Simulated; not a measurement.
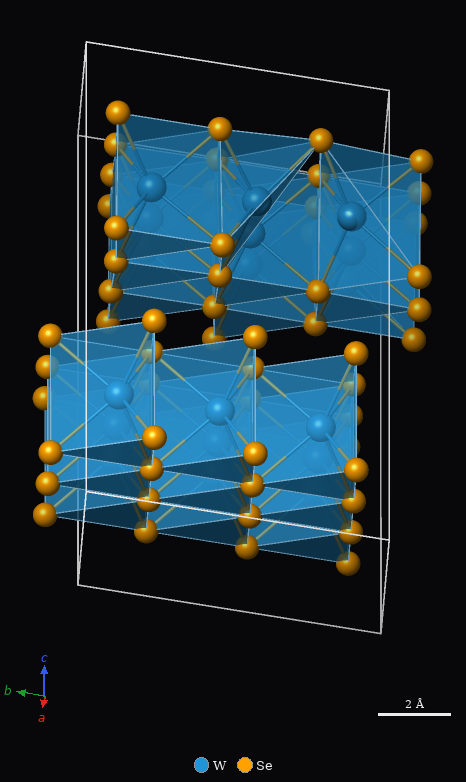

Fig. 1: The structure (polyhedral view of the cell of the calculation, seen at an oblique angle; polyhedra are completed across the faces of the cell). An atom can appear more than once, as a periodic image.

# W₁₈Se₃₅: single-point calculation (part 1 of 2)

W₁₈Se₃₅ (defect cell, 53 atoms in the cell), computed with DFT PBE, scalar-relativistic, plane waves, PAW, spin-polarised.

The structure derives from an entry of the Crystallography Open Database.

### Log
```
Warning: checkpoint.read: spin seed differs: saved 550f2ab867e5…, current bb842403ecc0…; the loaded state replaces the seed-built initial guess (but the starting_ns of a DFT+U solve that opens without the state's occupation matrices), so the run may converge into the producing seed's basin, or, where the symmetry group that follows from this deck's starting moments and starting_ns does not hold the saved magnetisation, lose that magnetisation at its first build. Where atoms have moved since the state was saved, this difference can also decide whether moments are moved with them. A self-consistent run of this deck without the state starts from its starting moments and, under a DFT+U term, its starting_ns
scf.n_extra_bands = 19 over 406 filled bands (N_el = 812.0): the run solves 425 bands
Engine: dft, x86_64-unknown-linux-gnu
Pseudopotentials: kind: paw
Pseudopotential: W, paw, valence charge 14, recommended cutoff 420 eV (normal), W.paw
Pseudopotential: Se, paw, valence charge 16, recommended cutoff 420 eV (normal), Se.paw
Functional definition: PBE
  parameter kappa = 0.804
  parameter beta = 0.06672455060314922
  exchange = pbe_x(kappa = kappa, mu = beta*pi^2/3)
  correlation = pbe_c(beta = beta)
Crystal: 53 atoms, lattice volume = 1094.221 Å³
Basis set: ecut = 420 eV, 21415 PW (Γ), exchange–correlation on 144×144×180 points (8 copies of the dense FFT grid, shifted against one another)
Bands: 425, of which v1, the nominal top of the filled ones, is band 406 counted from 1 (405 counted from 0)
Symmetry: 1 space group operations
Space group: P1 (ITA 1), of the structure as read, at distance tolerance 1.0e-4 Å
k-points: 5 of 9 (time reversal used)
Non-local potential: W, projectors of the file, l = 0: 3, l = 1: 2, l = 2: 2, l = 3: 1
Non-local potential: Se, projectors of the file, l = 0: 2, l = 1: 2, l = 2: 3, l = 3: 1
PAW form: soft (Blöchl's): semilocal exchange-correlation on the pseudo side does not see the compensation charge
PAW one-centre angular grid: W, 590 points (default); XC on 64 Gauss nodes
PAW one-centre angular grid: Se, 590 points (default); XC on 64 Gauss nodes
Initial density: read from a saved state, or passed on in memory by an earlier SCF of this step, an earlier step, the calling program or the single point that the run made first
Stability of the state it starts from, as read at its close in the collinear treatment: not read negative (Ritz values of 1 − χ₀K, real part plus size of imaginary part, from 0.92 to 0.96, by its mixing steps under no symmetry); its run was given moments
Initial wavefunctions: pseudopotential atomic-orbital guess
Functional: x = pbe(κ = 0.804, μ = 0.2195149727645171), c = pbe(β = 0.06672455060314922)
iter 1 solved again at ethr=4.78e-8 eV; its pass at ethr=3.10e-3 eV (dr2=3.88e-4 eV) is discarded
SCF iter   1: F=—  HF=-378370.957839 eV  |F-HF|=—  |Δ(HF+E_count)|=         —  Δρ=6.90e-7 (↑6.90e-7 ↓6.90e-7)  dr2=5.19e-8  dr2_m=2.00e-13  M=0.000 μB ∫|m|=0.000 μB  β_m=0.30  ethr=4.78e-8  ⟨swp⟩=4.0  Hψ=28876  notcnv=0
eigensolver tolerance schedule: the retry pair's looser diagonalisation over-reported the residual by 7475.85 of it (diagonalisation noise at 0.13 of the residual, at the tolerance the schedule requests for it); recorded, not acted on — ethr = c·dr2/N_el stays at c = 1.0e-1
preconditioner: auto → Resta (q_TF=auto, 2.596 Å⁻¹)  ε∞=8.6  [insulator: Δε(μ)=0.812 eV  Ē_g=7.257 eV  σ=0.050 eV  W_gap=1.00  n_scr=316 (ndim 8)  ℏωp=20.0 eV  f_vac=0.053  D(μ)=0.00/eV (n_scr^D=0)  ε∞_Penn≈8.6]
spin=Collinear: Resta preconditioning applied to the charge; magnetization (m = ρ↑ − ρ↓) channel mixes plain (no charge-response kernel on spin).
SCF iter   2: F=—  HF=-378370.957111 eV  |F-HF|=—  |Δ(HF+E_count)|=   7.28e-4  Δρ=4.11e-7 (↑4.11e-7 ↓4.11e-7)  dr2=1.64e-8  dr2_m=6.53e-14  M=0.000 μB ∫|m|=0.000 μB  β_m=0.41  ethr=6.39e-12  ⟨swp⟩=7.0  Hψ=19288  notcnv=0
SCF iter   3: F=-378370.957111 eV  HF=-378370.957111 eV  |F-HF|=1.15e-8  |Δ(HF+E_count)|=   1.04e-8  Δρ=2.84e-7 (↑2.84e-7 ↓2.84e-7)  dr2=8.21e-9  dr2_m=2.30e-14  M=0.000 μB ∫|m|=0.000 μB  ethr=2.02e-12  ⟨swp⟩=2.0  Hψ=11350  notcnv=0
SCF 1 converged in 3 iterations: F = -378370.957111 eV  dr2 = 8.21e-9
  greatest PAW one-centre occupation: 1.000 electrons in one spin orbital (limit 2), on the Se atom at site 35 (counted from 0), in its partial waves of l = 2
NSCF: frozen V_eff on 5 k-points
SCF converged after 3 iterations
Magnetization: 0.0000 μB (406.0000 up, 406.0000 down)
Absolute magnetization: 0.0000 μB (∫|ρ↑−ρ↓|, with the PAW one-centre terms)
Spin contamination: 0.0000 ħ² per cell (⟨S²⟩ above its minimum at these occupations)
Per-site moments (μB) at R_I (Å): [(-4.224425115791516e-9, 1.0454925357787892), (-3.405432005107566e-9, 1.0458766787309817), (-1.117448953561005e-9, 1.045831262054768), (-6.948651739557515e-10, 1.0458370183696633), (1.3397616848523455e-9, 1.0457935688321276), (2.5686430426482115e-9, 1.0464859206049706), (1.377090852047244e-9, 1.0458288237342122), (5.585542399293684e-9, 1.04631366291749), (-6.293901950507033e-9, 1.045843258256218), (6.178646969297797e-8, 1.0350960518848822), (6.078939624119039e-8, 1.0349772510988007), (-1.8900974657754518e-8, 1.0427956844731878), (-1.0514523648328451e-8, 1.0427572218887142), (-2.1102667448893283e-8, 1.0406774017738956), (-1.5892541867552074e-8, 1.0427296037228055), (5.794228376064583e-8, 1.035225989990155), (-2.3296465928281252e-8, 1.0406636485795757), (-1.9226599729737736e-8, 1.0406651891530732), (-1.7985428122510814e-9, 1.0406636485795757), (-1.7881042580258305e-9, 1.0406651891530732), (-2.2355428496947137e-9, 1.0407534029320749), (-1.3669521653376596e-9, 1.0406774017738956), (1.1309329206300803e-9, 1.0458696348746834), (-2.042893623173297e-9, 1.0407136348531894), (1.9841309069635692e-9, 1.0501568411237099), (-1.5223170051739703e-9, 1.0407544080770998), (1.8865819289086743e-10, 1.0455170794922715), (3.7261582137081947e-10, 1.045542025611661), (1.0074551650412863e-9, 1.0465768013338201), (-1.9820827964659651e-10, 1.0465307808732023), (-1.442019055004877e-9, 1.0465386271090307), (-5.400851786767335e-10, 1.0465513641046662), (4.466314080652514e-10, 1.0454925357787892), (-1.490117374737328e-9, 1.0465187221134455), (-9.505298943775448e-10, 1.0465376551921688), (-1.656511538925573e-8, 1.0349772510988007), (-7.600159549776665e-9, 1.0439128643649804), (-7.615376169339821e-9, 1.0440169277013056), (-7.808653713207736e-9, 1.0440497891463227), (-8.075269841278718e-9, 1.044057945718306), (-8.268454110812446e-10, 1.0427296037228055), (-8.165369536475984e-9, 1.0440411641622513), (-9.240866459158322e-11, 1.050142637651567), (-8.644570348542879e-9, 1.0439021339338916), (7.83306167892943e-10, 1.0457517041696978), (1.8293667998196476e-9, 1.0457581353318997), (5.1669621460832e-10, 1.0462764077793394), (-4.671153387884852e-10, 1.0463349887028337), (-6.515124469665588e-10, 1.0457935688321276), (4.2918082545473656e-10, 1.0463790694034034), (1.8538039117647023e-10, 1.045745626642791), (-2.3511159768350445e-10, 1.0458288237342122), (2.6884681962943535e-10, 1.045831262054768)]
Free energy (F): -378370.957111 eV
Harris-Foulkes:  -378370.957111 eV  (|F-HF|=1.15e-8)
Internal energy: -378370.957111 eV  (E = F + TS)
E sigma→0 (E₀):  -378370.957111 eV
Fermi energy:    13.039827 eV
--- Per-component energies (eV) ---
  E_band       = -15056.367800
  E_kinetic    = 12280.662110
  E_local      = -102429.602149  (includes V_loc(G=0)·N_el)
  E_nonlocal   = -20821.256718
  E_hartree    = 49136.155444
  E_xc         = -8467.256116
  E_vxc        = -7755.889580  (∫ρ·V_xc dr)
  E_paw        = -221028.775315  (= ΣΔE_a)
  E_vpaw       = 5397.426388  (= ΣTr[D̂ρ^β])
  E_aug_tail   = -0.021743  (compensation charges beyond the density's cutoff)
  E_ewald      = -87040.862623
  E_smearing   = -0.000000  (= −TS)
  E_closure    = 0.000000  (closes the sum)
  Σ components = -378370.957111   (vs F -378370.957111, Δ=0.00e0)
--- Forces (eV/Å), atoms counted from 1 ---
  atom   1  W      0.00101091     0.00045183    -0.00004865
  atom   2  W     -0.00158407    -0.00012674     0.00043456
  atom   3  W     -0.00001049     0.00054165    -0.00014608
  atom   4  W      0.00171138     0.00126286     0.00019779
  atom   5  W     -0.00017303    -0.00040714    -0.00017383
  atom   6  W     -0.00171801     0.00026240    -0.00002068
  atom   7  W     -0.00174492     0.00226766    -0.00023748
  atom   8  W     -0.00005326    -0.00081831     0.00114528
  atom   9  W      0.00020836    -0.00239321     0.00022354
  atom  10  W      0.01477921    -0.00664840     0.00887366
  atom  11  W      0.00035385     0.01548122     0.00480790
  atom  12  W      0.00340292     0.00470561     0.01358921
  atom  13  W      0.00167317    -0.00416872     0.01494558
  atom  14  W      0.00758909     0.00681209     0.00270063
  atom  15  W     -0.00517236     0.00228689     0.01431426
  atom  16  W     -0.01647236    -0.01488803     0.00946092
  atom  17  W     -0.00464774     0.00630637     0.00801371
  atom  18  W      0.00082644    -0.00800140     0.00419324
  atom  19  Se    -0.00110583     0.00079932    -0.00853427
  atom  20  Se    -0.00212927     0.00068543    -0.00759175
  atom  21  Se     0.00100225     0.00163817    -0.00854318
  atom  22  Se     0.00189072    -0.00135273    -0.01186719
  atom  23  Se     0.00197085     0.00043309    -0.01253943
  atom  24  Se     0.00249516     0.00512161    -0.01017156
  atom  25  Se    -0.00045632    -0.00119125     0.00149729
  atom  26  Se    -0.00078596    -0.00071074    -0.00355275
  atom  27  Se    -0.00010914    -0.00049605    -0.00132783
  atom  28  Se    -0.00083251    -0.00065554    -0.00022647
  atom  29  Se     0.00031552     0.00002905     0.00160052
  atom  30  Se     0.00183647    -0.00044524     0.00028622
  atom  31  Se    -0.00069627     0.00023726    -0.00072042
  atom  32  Se     0.00077994     0.00008224    -0.00083397
  atom  33  Se     0.00032016    -0.00102297    -0.00117674
  atom  34  Se     0.00081878    -0.00192833    -0.00211657
  atom  35  Se    -0.00089036     0.00081290    -0.00052966
  atom  36  Se    -0.00267520    -0.00192052    -0.01540567
  atom  37  Se     0.00227228     0.00218825     0.00086391
  atom  38  Se     0.00452627     0.00168311    -0.00102553
  atom  39  Se    -0.00214224    -0.00140584    -0.00023013
  atom  40  Se    -0.00231856     0.00274472    -0.00172624
  atom  41  Se    -0.00098667     0.00038534    -0.00614163
  atom  42  Se    -0.00024281    -0.00060979    -0.00026171
  atom  43  Se    -0.00244401    -0.00200232    -0.00241544
  atom  44  Se    -0.00301873    -0.00421736     0.00126878
  atom  45  Se     0.00017591    -0.00047914     0.00278117
  atom  46  Se    -0.00034290     0.00101123     0.00044850
  atom  47  Se    -0.00008432     0.00058603     0.00176265
  atom  48  Se     0.00042932    -0.00054160    -0.00000977
  atom  49  Se     0.00040360     0.00002866     0.00155400
  atom  50  Se     0.00011243    -0.00032105    -0.00151357
  atom  51  Se     0.00036922    -0.00197337     0.00109572
  atom  52  Se     0.00150933    -0.00032291     0.00210758
  atom  53  Se     0.00005368     0.00020363     0.00088163
  max |Σ_I F_I| component: 3.99e-5 eV/Å
--- Band table (eV; the first three rows and the last of 10) ---
  k-point 0 ↑: bands = ["-61.6432", "-61.6398", "-61.6398", "-61.6030", "-61.5943", "-61.5941", "-61.5807", "-61.5750", "-61.5725", "-61.5725", ... 215 levels left out ..., "-25.8285", "-25.8285", "-25.8251", "-25.8224", "-25.8104", "-25.8092", "-25.7913", "-25.7835", "-25.7835", "-25.7755", "-25.7754", "-25.7753", "-25.7735", "-25.7734", "-25.7734", "-25.7581", "-25.7374", "-25.7374", "-25.7334", "-25.7334", "-25.6915", "-25.6913", "-2.5423", "-2.2775", "-1.4009", "-1.2119", "-1.2118", "-1.1779", "-1.1643",
      "-1.1640", "-1.1138", "-0.9938", "-0.9936", "-0.9855", "-0.9633", "-0.9631", "-0.9610", "-0.8238", "-0.6757", "-0.6754", "-0.6403", "-0.6144", "-0.6140", "-0.5281", "-0.4134", "-0.4132", "-0.3838", "-0.3562", "-0.3559", "-0.2476", "-0.1997", "-0.1456", "-0.1455", "-0.1159", "-0.0501", "-0.0499", "-0.0025", "5.6026", "6.5726", "6.6707", "6.6708", "6.6708", "6.7363", "6.7365", "6.7664", "6.8933", "6.8934", "6.9554", "7.0282",
      "7.0334", "7.0405", "7.0407", "7.0407", "7.0761", "7.0764", "7.1022", "7.1027", "7.2519", "7.2523", "7.4583", "7.5132", "7.5138", "7.5429", "7.5459", "7.5463", "7.7051", "7.7566", "7.7568", "7.8029", "7.8031", "7.8219", "7.9012", "7.9014", "8.0475", "8.0958", "8.1184", "8.1188", "8.1629", "8.1633", "8.2916", "8.2920", "8.3090", "8.3380", "8.3384", "8.4422", "8.5514", "8.5518", "8.5969", "8.6315",
      "8.6316", "8.7809", "8.8509", "8.9181", "8.9637", "8.9646", "9.3171", "9.6801", "9.7082", "9.7083", "9.7137", "9.7291", "9.7293", "9.7769", "9.8150", "9.8151", "9.8313", "9.8981", "9.8982", "10.0205", "10.0539", "10.0541", "10.0631", "10.0632", "10.0918", "10.1091", "10.1095", "10.1588", "10.1589", "10.2217", "10.4548", "10.4972", "10.4973", "10.7215", "10.7383", "10.7386", "10.7680", "10.7687", "10.9107", "10.9621",
      "10.9792", "10.9793", "11.0047", "11.0388", "11.0390", "11.0589", "11.0591", "11.1412", "11.1417", "11.1419", "11.1758", "11.1845", "11.1847", "11.2077", "11.2119", "11.2121", "11.2123", "11.2325", "11.2328", "11.2639", "11.2642", "11.3432", "11.3650", "11.3820", "11.3822", "11.6046", "12.0394", "12.2111", "12.2118", "12.4357", "12.4361", "12.6350", "13.5249", "13.5267", "13.9599", "13.9602", "14.0277", "14.0282", "14.1764", "14.2451",
      "14.2454", "14.3068", "14.3126", "14.3131", "14.5508", "14.5604", "14.5607", "14.6213", "14.6215", "14.6591", "14.6685"]
```

Run time: the run behind this (53 atoms in its input, 3 SCF iterations) needed 26 min of wall time on 8 threads of AMD EPYC 7R43 (Zen 3), with a peak memory of 12 GiB. Command: `dft run input.yaml --threads 8 --pin off --max-ram 16384MiB --backend cpu --events-out ev --progress --plain --runs-dir out`. The host was shared, and the program was a development build.
